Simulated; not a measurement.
Consider GdMgNi4, space group F-43m.

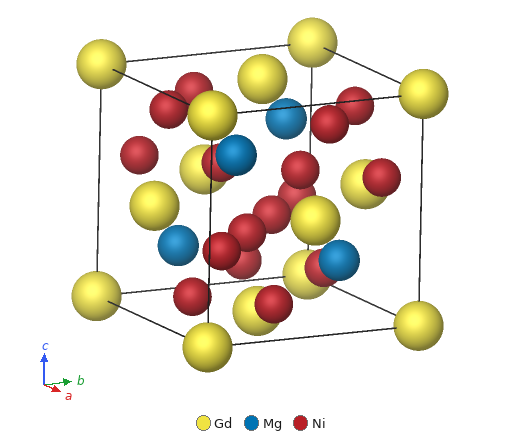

The structure (gadolinium yellow, magnesium blue, nickel red). Some periodic images of atoms are drawn too.

The structure is cubic, space group F-43m (No. 216). Conventional cell: a = 6.963 Å, b = 6.963 Å, c = 6.963 Å, α = 90.00°, β = 90.00°, γ = 90.00°. Nearest to Gd lie 12 Ni at 2.89 Å and 4 Mg at 3.02 Å. Mg has 12 Ni at 2.88 Å and 4 Gd at 3.02 Å nearest. Nearest to Ni lie 6 Ni at 2.43 to 2.49 Å and 3 Mg at 2.88 Å and 3 Gd at 2.89 Å. Farther neighbours are not listed.

```xyz
6
Lattice="0.0000 3.4815 3.4815 3.4815 0.0000 3.4815 3.4815 3.4815 0.0000" Properties=species:S:1:pos:R:3 pbc="T T T"
Gd    0.0000    0.0000    0.0000
Mg    5.2222    5.2222    5.2222
Ni    2.6208    2.6208    2.6208
Ni    2.6208    4.3421    4.3421
Ni    4.3421    4.3421    2.6208
Ni    4.3421    2.6208    4.3421
```

Computed with an electronic-structure code: PBEsol with U = 6 eV on Gd f; plane-wave spin-polarised DFT, collinear, default PAW files, exchange couplings from one run's states. Run with cutoff 420 eV, 8×8×8 k-mesh, Fermi-Dirac occupations, smearing width 0.15 eV, search for lower states off, 10×10×10 mesh for the sums, bands up to c150, starting moments 7.1 0 0 0 0 0 μB. The run is spin-polarised. Functional: PBEsol with U = 6 eV on Gd f. Couplings at constrained moments. Couplings of f moments are uncertain: rigid ones can be several times the constrained ones, and both can miss. The cell is a computed entry of a database, at its computed volume; whether it is the phase that this substance takes at low temperature was not checked, so the results belong to this structure alone. The program's own search for lower states was off in the run that this rests on.

Adiabatic magnons with no anisotropy gap and no damping.

Q: Predict the magnon branches.

Without anisotropy a common turn of all spins costs nothing, so the lowest branch starts at zero at Γ. It rises as q², as in a ferromagnet. On this path the spectrum ends at 1.61 meV (at X). No branch goes negative on this path.

The magnon branches at the labelled points (meV):

```
point  branch 1
    Γ       0.0
    X       1.6
    U       1.3
    K       1.3
    Γ       0.0
    L       0.5
    W       1.3
```

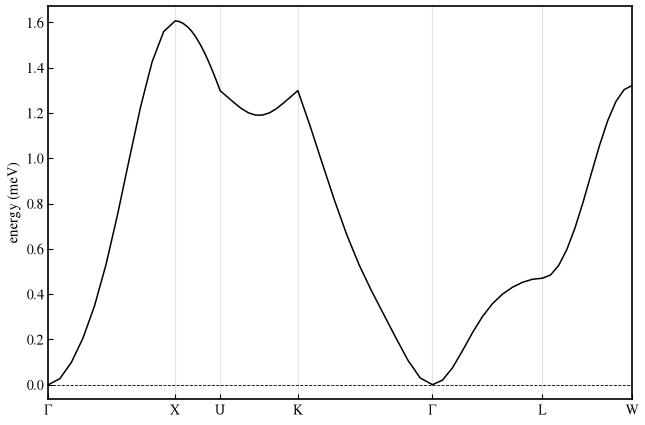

Magnon branches along the path.

The run (SCF, exchange couplings and bands, from a saved state, PBEsol+U, spin-polarised, GdMgNi4, 6 atoms, k-mesh 8×8×8, cutoff 420 eV) took 13 min on 4 threads of Arm Neoverse V2, shared host. The earlier runs whose files it reads are not counted.

[Logs and program files are shortened in this print: banners, set-up blocks, solver, clock and traceback lines can be left out without a mark of their own.]

[Logs are printed without paths, hosts, clocks, repeated set-up lines and the standing remarks that a program may print on its own settings, such as how far it seeks lower states.]

[Hosts, paths, dates, database ids (printed as entryN), source tags and the programs' standing remarks are cut or masked in the printed files.]

[Where a cell is said to come from a database of computed structures, the database is the Materials Project.]
